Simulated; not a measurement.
Band-structure calculation, with input and output: HfH₂

- system: HfH₂ (3 atoms in the cell)
- method: DFT LDA, scalar-relativistic, plane waves, PAW, no spin polarisation

The structure derives from an entry of the Crystallography Open Database. Figures and captions count atoms from 1; the log counts them from 0 in places.

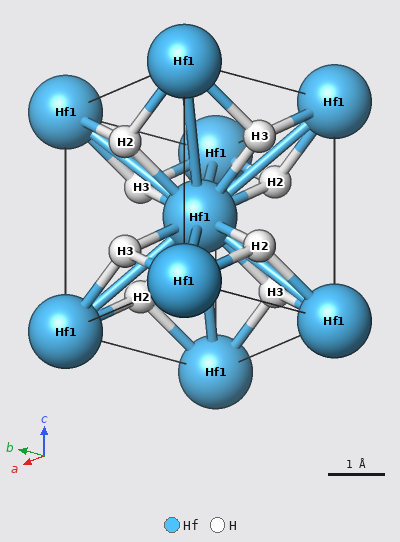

Figure 1. The structure (ball-and-stick view of the cell 2 times as large as that of the calculation, set on its symmetry axes, seen at an oblique angle; atoms are numbered from 1 in the order of the input).

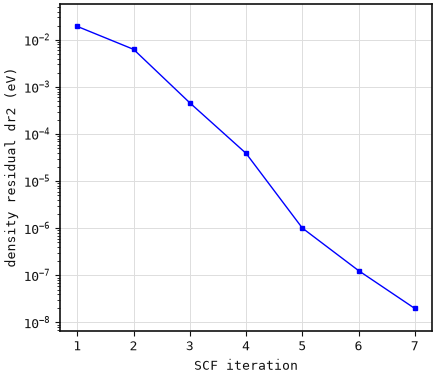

Figure 2. Convergence of the self-consistent field: density residual dr2 against the SCF iteration. The residual falls at every step.

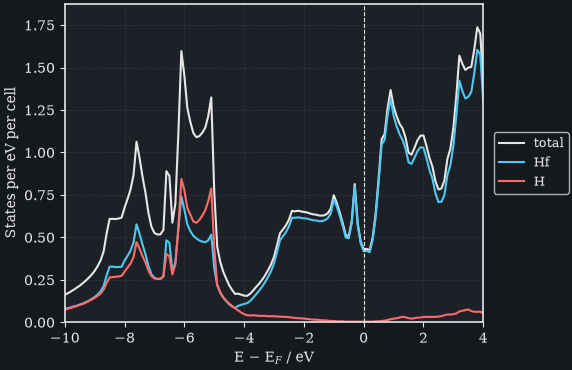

Figure 3. Density of states (projected on Löwdin-orthogonalised atomic shells), with energies from the Fermi level. There are states at the Fermi level: a metal at this level of theory.

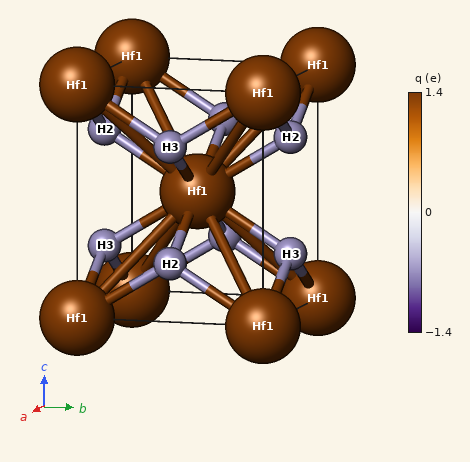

Figure 4. Bader charges, as the colour of each atom (ball-and-stick view of the cell 2 times as large as that of the calculation, set on its symmetry axes, seen slightly off an axis; atoms are numbered from 1 in the order of the input). By element: Hf +1.38 and H −0.69 e.

The input that produced these results follows, with the program's output.

### The input
```yaml
crystal:
  lattice:
    - [-1.7213071947, 1.7213071947, 2.0965684998]
    - [1.7213071947, -1.7213071947, 2.0965684998]
    - [1.7213071947, 1.7213071947, -2.0965684998]
  atoms:
    - { symbol: Hf, position: [0.0, 0.0, 0.0] }
    - { symbol: H, position: [0.75, 0.25, 0.5] }
    - { symbol: H, position: [0.25, 0.75, 0.5] }
basis:
  ecutwfc: 420
kpoints:
  mp_grid: { grid: [18, 18, 18] }
  band_path:
    path:
      - [[0.0, 0.0, 0.0], [0.0, 0.0, 0.5], [0.25, 0.25, 0.25], [0.0, 0.5, 0.0], [0.0, 0.0, 0.0], [0.5, 0.5, -0.5], [0.41851504, 0.58148496, -0.41851504]]
      - [[-0.41851504, 0.41851504, 0.41851504], [0.0, 0.0, 0.0]]
      - [[0.0, 0.0, 0.5], [-0.33703008, 0.33703008, 0.5]]
      - [[0.5, 0.5, -0.33703008], [0.5, 0.5, -0.5]]
    npoints: 14
hamiltonian:
  xc: lda
scf:
  occupations: { method: gaussian, width: 0.1 }
  n_extra_bands: 7
output:
  forces: true
  stress: true
  eigenvalues: true
  populations: true
  dos: { projected: true, de: 0.02, nscf_kmesh: { grid: [27, 27, 27] } }
  bader: true
```

Run as:
```bash
dft run input.yaml --threads 1 --pin off --max-ram 2560MiB --backend cpu --events-out ev --progress --plain --runs-dir out
```

### Log
```
scf.n_extra_bands = 7 over 14 filled bands (N_el = 28.0): the run solves 21 bands
Engine: dft, x86_64-unknown-linux-gnu
Pseudopotentials: kind: paw
Pseudopotential: Hf, paw, valence charge 26, recommended cutoff 420 eV (normal), Hf.paw
Pseudopotential: H, paw, valence charge 1, recommended cutoff 420 eV (normal), H.paw
Functional definition: SPW92
  exchange = slater_x
  correlation = pw_c
Crystal: 3 atoms, lattice volume = 24.848 Å³
Basis set: ecut = 420 eV, 479 PW (Γ)
Bands: 21, of which v1, the nominal top of the filled ones, is band 14 counted from 1 (13 counted from 0)
Symmetry: 16 space group operations
Space group: I4/mmm (ITA 139), of the structure as read, at distance tolerance 2.9e-5 Å
k-points: 480 of 5832
Non-local potential: Hf, projectors of the file, l = 0: 3, l = 1: 2, l = 2: 2, l = 3: 3
Non-local potential: H, projectors of the file, l = 0: 2, l = 1: 1
PAW form: soft (Blöchl's): semilocal exchange-correlation on the pseudo side does not see the compensation charge
PAW frozen core: Hf, regenerated for the run's functional, and the local potential with it (the file was generated under x = pbe(κ = 0.804, μ = 0.2195149727645171), c = pbe(β = 0.06672455060314922))
PAW one-centre angular grid: Hf, 590 points (default); XC on 64 Gauss nodes
PAW one-centre angular grid: H, 110 points (default); XC on 64 Gauss nodes
Initial density: superposition of atomic densities (neutral atoms: chi_scale 0, normalization atom), corrected by the library's trained network
Initial wavefunctions: pseudopotential atomic-orbital guess
Functional: x = slater, c = lda
SCF iter   1: F=—  HF=-15509.887884 eV  |F-HF|=—  |Δ(HF+E_count)|=         —  Δρ=1.10e-2  dr2=1.93e-2  ethr=1.77e-3  ⟨swp⟩=5.0  Hψ=44255  notcnv=0  defer=114
preconditioner: auto → Kerker (q_TF=auto, 2.783 Å⁻¹)  [metal: Δε(μ)=0.007 eV  Ē_g=21.682 eV  σ=0.100 eV  W_gap=0.04  n_scr=12 (ndim 8)  ℏωp=38.0 eV  f_vac=0.000  D(μ)=0.46/eV (n_scr^D=0)]
SCF iter   2: F=—  HF=-15509.882561 eV  |F-HF|=—  |Δ(HF+E_count)|=   5.32e-3  Δρ=6.15e-3  dr2=6.29e-3  ethr=6.90e-5  ⟨swp⟩=1.0  Hψ=13927  notcnv=0  defer=142
SCF iter   3: F=—  HF=-15509.881025 eV  |F-HF|=—  |Δ(HF+E_count)|=   1.54e-3  Δρ=1.32e-3  dr2=4.60e-4  ethr=2.25e-5  ⟨swp⟩=2.0  Hψ=13573  notcnv=0  defer=142
SCF iter   4: F=—  HF=-15509.880260 eV  |F-HF|=—  |Δ(HF+E_count)|=   7.65e-4  Δρ=5.46e-4  dr2=3.89e-5  ethr=1.64e-6  ⟨swp⟩=2.0  Hψ=15910  notcnv=0  defer=142
SCF iter   5: F=—  HF=-15509.880262 eV  |F-HF|=—  |Δ(HF+E_count)|=   2.45e-6  Δρ=7.38e-5  dr2=1.01e-6  ethr=1.39e-7  ⟨swp⟩=2.0  Hψ=15907  notcnv=0  defer=142
SCF iter   6: F=—  HF=-15509.880262 eV  |F-HF|=—  |Δ(HF+E_count)|=   2.56e-7  Δρ=2.37e-5  dr2=1.26e-7  ethr=3.57e-10  ⟨swp⟩=8.5  Hψ=50405  notcnv=0
SCF iter   7: F=-15509.880262 eV  HF=-15509.880262 eV  |F-HF|=2.04e-8  |Δ(HF+E_count)|=   8.66e-9  Δρ=7.85e-6  dr2=1.98e-8  ethr=3.57e-10  ⟨swp⟩=4.3  Hψ=32103  notcnv=0
SCF 1 converged in 7 iterations: F = -15509.880262 eV  dr2 = 1.98e-8
  greatest PAW one-centre occupation: 0.998 electrons in one spin orbital (limit 2), on the Hf atom at site 0 (counted from 0), in its partial waves of l = 3
NSCF: frozen V_eff on 130 k-points
NSCF: frozen V_eff on 1470 k-points
SCF converged after 7 iterations
Free energy (F): -15509.880262 eV
Harris-Foulkes:  -15509.880262 eV  (|F-HF|=2.04e-8)
Internal energy: -15509.877936 eV  (E = F + TS)
E sigma→0 (E₀):  -15509.879099 eV
Entropy (-TS):   -0.002326 eV (-0.775 meV/atom)
Fermi energy:    19.104169 eV
--- Per-component energies (eV) ---
  E_band       = 23.265190
  E_kinetic    = 455.402026
  E_local      = -5209.940435  (includes V_loc(G=0)·N_el)
  E_nonlocal   = -1230.030765
  E_hartree    = 2442.859267
  E_xc         = -317.162168
  E_vxc        = -292.343252  (∫ρ·V_xc dr)
  E_paw        = -6686.396997  (= ΣΔE_a)
  E_vpaw       = 1414.467740  (= ΣTr[D̂ρ^β])
  E_aug_tail   = -0.002509  (compensation charges beyond the density's cutoff)
  E_ewald      = -4967.063596
  E_core_change = 2.457243  (= ΣΔE_core)
  E_smearing   = -0.002326  (= −TS)
  E_closure    = 0.000000  (closes the sum)
  Σ components = -15509.880262   (vs F -15509.880262, Δ=0.00e0)
--- Forces (eV/Å), atoms counted from 1 ---
  atom   1  Hf    -0.00000000    -0.00000000     0.00000000
  atom   2  H     -0.00000000     0.00000000    -0.00000000
  atom   3  H      0.00000000     0.00000000     0.00000000
  max |Σ_I F_I| component: 2.17e-19 eV/Å
--- Stress (GPa, compression-positive) ---
        0.003849       0.000000       0.000000
        0.000000       0.003849      -0.000000
        0.000000       0.000000      -0.008336
  P = ⅓ Tr σ = -0.0002 GPa (-0.002 kbar)
--- Band table (eV; the first three rows and the last of 480) ---
  k-point 0: bands = ["-43.1372", "-11.5995", "-11.5995", "-11.5362", "6.7484", "6.8712", "6.8712", "6.8858", "6.9105", "6.9105", "6.9463", "7.6253", "18.2664", "18.6050", "18.6050", "19.5994", "20.8609", "22.4731", "31.1144", "31.1144", "31.3665"]
  k-point 1: bands = ["-43.1356", "-11.6227", "-11.6028", "-11.5442", "6.7516", "6.8699", "6.8721", "6.8861", "6.9089", "6.9094", "6.9446", "7.7409", "17.2146", "18.7057", "19.6485", "19.7750", "20.7572", "22.3665", "30.4370", "31.2273", "32.4653"]
  k-point 2: bands = ["-43.1310", "-11.6885", "-11.6121", "-11.5671", "6.7610", "6.8680", "6.8748", "6.8871", "6.9045", "6.9061", "6.9398", "8.0793", "16.1352", "19.0056", "19.7973", "20.3426", "21.2046", "22.2460", "30.0060", "31.5244", "33.9341"]
  k-point 479: bands = ["-43.0625", "-12.1866", "-11.9397", "-11.9397", "6.8546", "6.8640", "6.8677", "6.8677", "6.8956", "6.9214", "6.9214", "11.0505", "15.1632", "15.3115", "24.0157", "24.1090", "24.1090", "24.9577", "24.9577", "27.6935", "32.2321"]
--- Löwdin populations: 3 sites ---
  site symbol       q [e]
     0     Hf     25.7686
     1      H      1.0918
     2      H      1.0918
  spilling = 0.001707 (of n_electrons = 28.000000)
--- Bader charges: 3 sites ---
  site symbol  charge [e]  shift [e]
     0     Hf      1.3773     0.0004
     1      H     -0.6886     0.0002
     2      H     -0.6886     0.0002
  estimated error of the sums over rays = 2.7e-4 e
```

### File bader_charges.tsv
```
# site	symbol	x_ang	y_ang	z_ang	partial_charge_e	electrons	volume_ang3	relative_density_drop	shared_charge_e	partial_wave_shift_e
# quadrature_error_electrons = 2.7e-4
0	Hf	0.0000	0.0000	0.0000	1.37726	70.62274	14.08	-	1.37726	0.00043
1	H	0.0000	1.7213	1.0483	-0.68864	1.68864	5.39	-	-0.68864	0.00021
2	H	1.7213	0.0000	1.0483	-0.68863	1.68863	5.39	-	-0.68863	0.00021
```

### File populations.tsv
```
# site	symbol	l	j	q
# orbitals = lowdin
# n_electrons = 28.000000
# spilling = 0.001707
0	Hf	0_5S	-	1.958873
0	Hf	0_6S	-	0.438568
0	Hf	1_5P	-	5.991092
0	Hf	2_5D	-	3.386873
0	Hf	3_4F	-	13.993176
1	H	0_1S	-	1.091807
2	H	0_1S	-	1.091807
```

### Key numbers

```csv
quantity,value
outcome,converged
space group (tolerance 0.01 Å),I4/mmm (139)
electrons treated,28
free energy,−15509.8803 eV
Fermi energy,19.104 eV
gap on the k-point mesh,none (metallic)
pressure,0.00 GPa
largest force (length of the vector),under 0.001 eV/Å
hardware,"1 thread of Intel Xeon @ 2.50GHz (Skylake/Cascade Lake), 64 GiB of memory available, shared host"
wall time,61 s
peak memory,0.71 GiB
```

### Remarks

Spin–orbit coupling is left out, which matters for Hf.
